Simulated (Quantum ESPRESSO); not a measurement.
# MnO₂: crystal structure

Pyrolusite (MnO₂) (space group P4₂/mnm, No. 136); a = 4.411 Å and c = 2.864 Å. The picture shows the structure after relaxing cell and atoms with PBE with D3(BJ) dispersion in Quantum ESPRESSO.

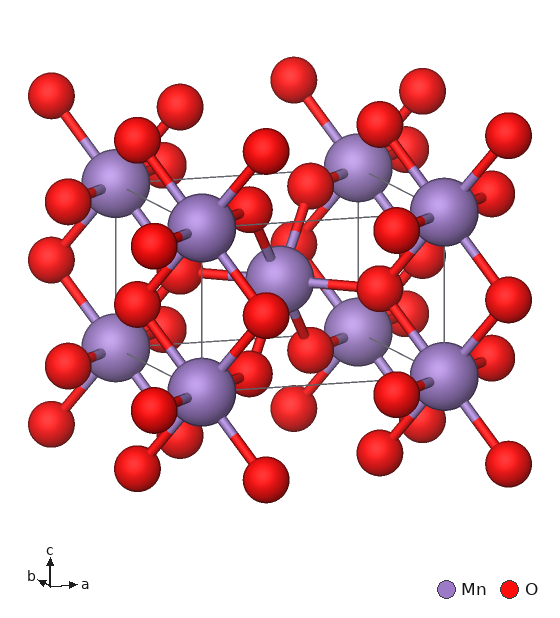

The frame is the conventional cell. Atoms beyond the cell are drawn where they complete the neighbours of those inside.

## Questions

1. How many O atoms surround each Mn, and how are they arranged?
2. And seen from O: to which atoms is it bound?
3. Which formula do these two numbers give?

## Answers

1. Six O, at the corners of an octahedron, 1.88–1.90 Å away.
2. To three Mn.
3. Each Mn has 6 bonds to O and each O has 3 to Mn, so there are 6/3 = 2 O for each Mn: MnO₂.

Run time: 4.7 min on 4 MPI ranks of Arm Neoverse V1, shared host (Quantum ESPRESSO's pw.x, cell relaxation, PBE+D3(BJ), spin-polarised, MnO2, 6 atoms, k-mesh 6×6×8, cutoff 612.3 eV).

[This study's Quantum ESPRESSO runs used version 7.5.]
